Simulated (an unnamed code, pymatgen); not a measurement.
# The cell of PdSb₂ by four functionals, against the measured one

PdSb₂ (space group Pa3̄, No. 205); a = 6.464 Å, as measured (doi:10.1002/zaac.19946200302). The cell and the atoms were relaxed at zero pressure with four functionals in the unnamed code.

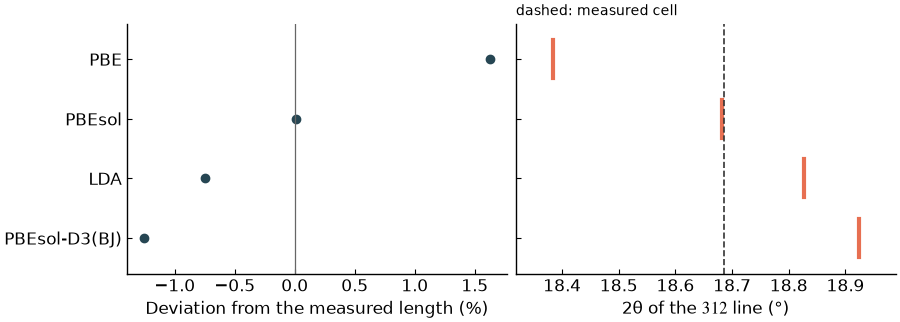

PBEsol comes closest to the measured volume (0.0 %); PBEsol-D3(BJ) gives the smallest cell (−3.7 %) and PBE the largest (+5.0 %). LDA, PBEsol and PBE follow in their usual order: LDA binds most strongly, PBE least. The dispersion correction in PBEsol-D3(BJ) makes the cell's volume 3.7 % smaller than with PBEsol alone. In a powder pattern that matters: with Ag Kα radiation (0.5609 Å) the (312) line stands at 18.68° for the measured cell and between 18.38° and 18.92° for the computed ones, a smaller cell giving the larger angle. The computed cells leave out thermal expansion and zero-point motion, which usually make a real cell slightly larger; the temperature of the measurement isn't recorded.

| functional | a (Å) | volume (%) |
| --- | --- | --- |
| measured | 6.464 |  |
| PBEsol-D3(BJ) | 6.383 | −3.7 |
| LDA | 6.416 | −2.2 |
| PBEsol | 6.465 | +0.0 |
| PBE | 6.569 | +5.0 |

What the underlying runs cost (Sb2Pd), all on 4 threads of Arm Neoverse V2, shared host:

| program | run | level | atoms | k-mesh | cutoff | wall time |
| --- | --- | --- | --- | --- | --- | --- |
| pymatgen | X-ray powder pattern | – | – | – | – | 1.4 s |
| unnamed code | cell relaxation | PBEsol | 12 | 5×5×5 | 420 eV | 20 s |
| unnamed code | cell relaxation | PBEsol-D3(BJ) | 12 | 5×5×5 | 420 eV | 28 s |
| unnamed code | cell relaxation | LDA | 12 | 5×5×5 | 420 eV | 24 s |
| unnamed code | cell relaxation | PBE | 12 | 5×5×5 | 420 eV | 23 s |
